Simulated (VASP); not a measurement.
# V₄GaSe₈: crystal structure

V₄GaSe₈ in the cubic space group F4̄3m, a = 9.898 Å. This is the relaxed structure, by LDA in VASP.

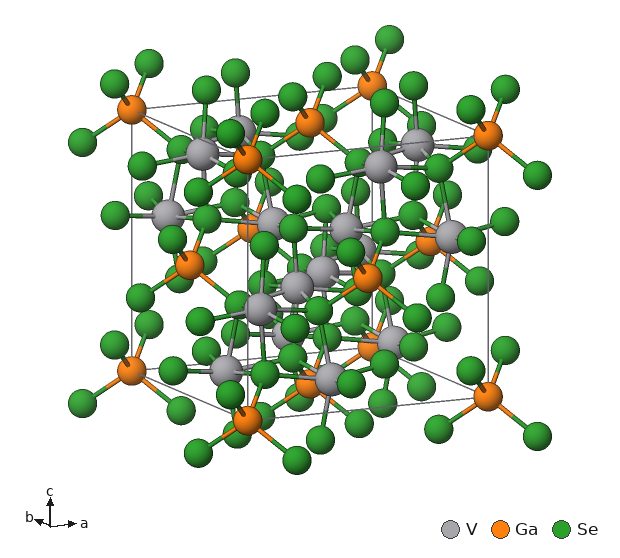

The frame is the conventional cell. Atoms beyond the cell are drawn where they complete the neighbours of those inside.

**How many Se atoms surround each V, and how far away?** Six Se, three at 2.37 Å and three at 2.62 Å.

**By how many Se atoms is Ga surrounded, and in which shape?** Four Se, at the corners of a regular tetrahedron, 2.37 Å away.

Run time: 14 min on 8 MPI ranks of Intel Xeon Platinum 8375C at 2.90GHz (Ice Lake), shared host (VASP, cell relaxation, LDA, spin-polarised, V4GaSe8, 13 atoms, k-mesh 4×4×4, cutoff 450 eV).
